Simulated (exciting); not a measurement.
## A series of single points on TcRh

System: TcRh (P-6m2, 2 atoms in the cell).
Method: Kohn-Sham DFT of a periodic cell, PBEsol, all-electron LAPW+lo, shipped species files, no spin polarisation (exciting sodium).

The 7 runs differ only in the geometry, by an even scaling of the cell at fixed fractional positions. The structure derives from a Materials Project entry.

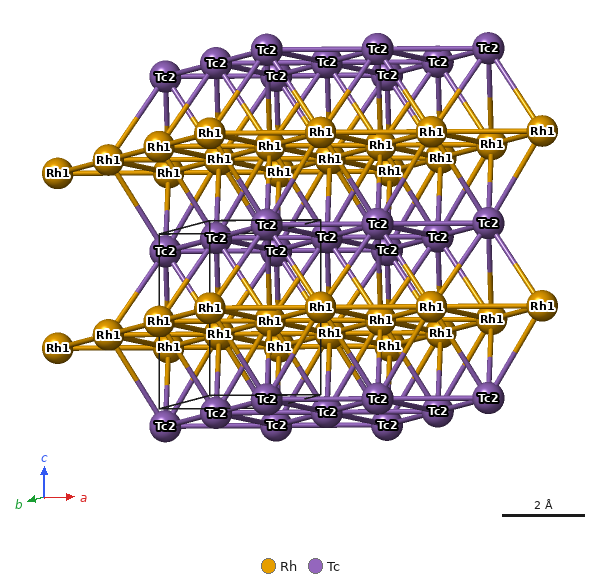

Figure 1. The structure of run 4 (ball-and-stick view of the cell of the calculation, repeated 3 × 3 × 2, seen at an oblique angle; atoms are numbered from 1 in the order of the input). An atom can appear more than once, as a periodic image.

**Input of run 4**
```
<input>
  <title>TcRh</title>
  <structure speciespath="./" tshift="false">
    <crystal scale="1">
      <basevect>5.143939166343 0.000000000000 0.000000000000</basevect>
      <basevect>-2.571969583077 4.454781993498 0.000000000000</basevect>
      <basevect>0.000000000000 0.000000000000 8.184642121321</basevect>
    </crystal>
    <species speciesfile="Rh.xml" rmt="2.3">
      <atom coord="0.000000000000 0.000000000000 0.500000000000"/>
    </species>
    <species speciesfile="Tc.xml" rmt="2.3">
      <atom coord="0.666666666700 0.333333333300 0.000000000000"/>
    </species>
  </structure>
  <groundstate do="fromscratch" ngridk="11 11 6" rgkmax="9" gmaxvr="14" lmaxapw="10" lmaxmat="10" lmaxvr="8" xctype="GGA_PBE_SOL" stype="Fermi Dirac" swidth="0.00183747" nempty="18" ValenceRelativity="iora*" epsengy="1e-05" epspot="1e-05" maxscl="60" tforce="true" outputlevel="normal"/>
</input>
```

Command:
```bash
OMP_NUM_THREADS=1 exciting_smp
```

Lattice vectors (Å) and fractional positions of run 4:
```
   2.722055    0.000000    0.000000
  -1.361028    2.357369    0.000000
   0.000000    0.000000    4.331126
Rh  0.000000  0.000000  0.500000
Tc  0.666667  0.333333  0.000000
```

Run 5 has the same physical settings and fractional positions; its lattice vectors (Å) are:
```
   2.740083    0.000000    0.000000
  -1.370041    2.372981    0.000000
   0.000000    0.000000    4.359810
```

**Results, with one run withheld**

```tsv
run	volume per atom (Å³)	free energy per atom, from the lowest run given (meV)
1	13.062	30.25
2	13.340	8.73
3	13.618	0.00
4	13.896	2.92
5	14.174	?
6	14.452	38.87
7	14.730	69.76
```

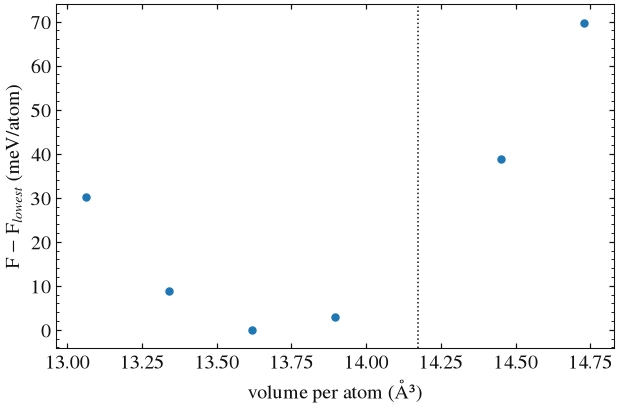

Figure 2. Free energy per atom of the runs given; the dotted line marks run 5.

Estimate the energy of run 5 from the others.

A cubic polynomial in V^(−2/3) (the Birch–Murnaghan form), fitted to the 6 runs given, misses them by at most 0.05 meV per atom. With x = V^(−2/3) − 0.17357 Å⁻², it reads F = 1.2452 − 2476.5 x + 1.0013e+06 x² + 1.1316e+06 x³ (meV per atom). At run 5 it gives 16.24 meV per atom, and the run itself gives 16.34. The fit has its minimum at 13.683 Å³ per atom, where V d²F/dV² gives 320 GPa. Cell shape and fractional positions are held, so this is the stiffness under even scaling; the relaxed bulk modulus wasn't computed.

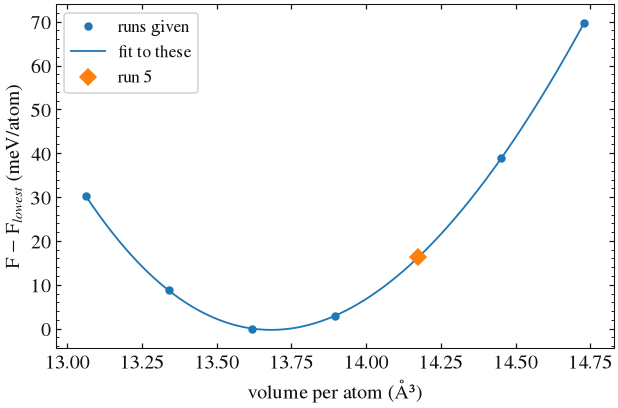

Figure 3. The fit and the withheld run.

**Some lines of the output (run 5)**
```
[...]
 Absolute change in total energy   (target) :  0.495092E-04  ( 0.100000E-04)
 Total energy                               :     -9067.37146689
 Fermi energy                               :         0.47827268
 DOS at Fermi energy (states/Ha/cell)       :        60.78580189
 Absolute change in total energy   (target) :  0.130372E-03  ( 0.100000E-04)
 Total energy                               :     -9067.37145927
 Fermi energy                               :         0.47827269
 DOS at Fermi energy (states/Ha/cell)       :        60.78579269
 Absolute change in total energy   (target) :  0.762364E-05  ( 0.100000E-04)
 Total energy                               :     -9067.37146359
 DOS at Fermi energy (states/Ha/cell)       :        60.78579299
 Absolute change in total energy   (target) :  0.431725E-05  ( 0.100000E-04)
 Total energy                               :     -9067.37146319
 DOS at Fermi energy (states/Ha/cell)       :        60.78578993
```

Wall times with 2 atoms in the input: PBEsol equation of state (6 runs), 1.8 to 2.3 min each; PBEsol single point, 2.1 min. They ran on one thread of Arm Neoverse V2. The times give a sense of scale, and aren't a controlled comparison. The hosts were shared with other jobs.
